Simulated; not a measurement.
# Infrared spectrum of SrO from first principles

SrO, cubic, space group Fm3̄m (No. 225), a = 5.065 Å. Zone-centre modes computed with LDA by density-functional perturbation theory on 4 × 4 × 4 wavevectors. Each line is drawn with a width of 8 cm⁻¹, chosen for the plot; the lines are those of transverse modes, and the longitudinal ones of polar modes lie higher.

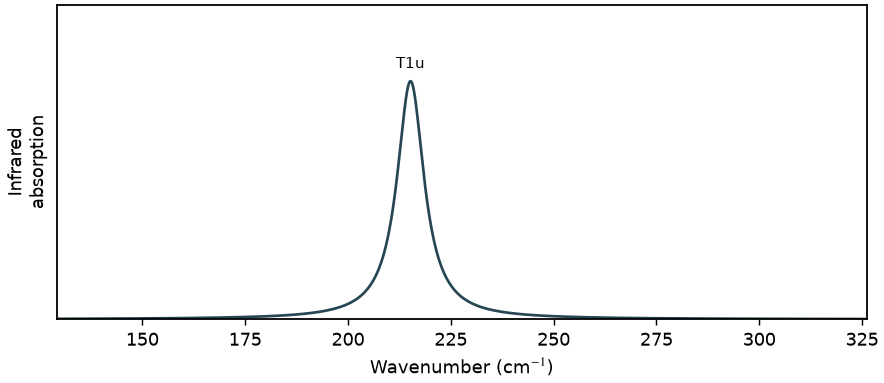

With two atoms in the primitive cell there are 3 optical modes. The two transverse ones lie at 215.2 cm⁻¹; the longitudinal one is lifted by its electric field. The vibrations raise the dielectric constant from 3.88 (electrons alone) to 18.65. By the Lyddane–Sachs–Teller relation the longitudinal partner of the single infrared mode then lies at 472 cm⁻¹.

Cost of the run (DFPT phonons, LDA, SrO, 2 atoms, k-mesh 8×8×8, cutoff 420 eV, q-mesh 4×4×4): 62 s of wall time on 2 threads of AMD EPYC 9R14 (Zen 4), shared host.
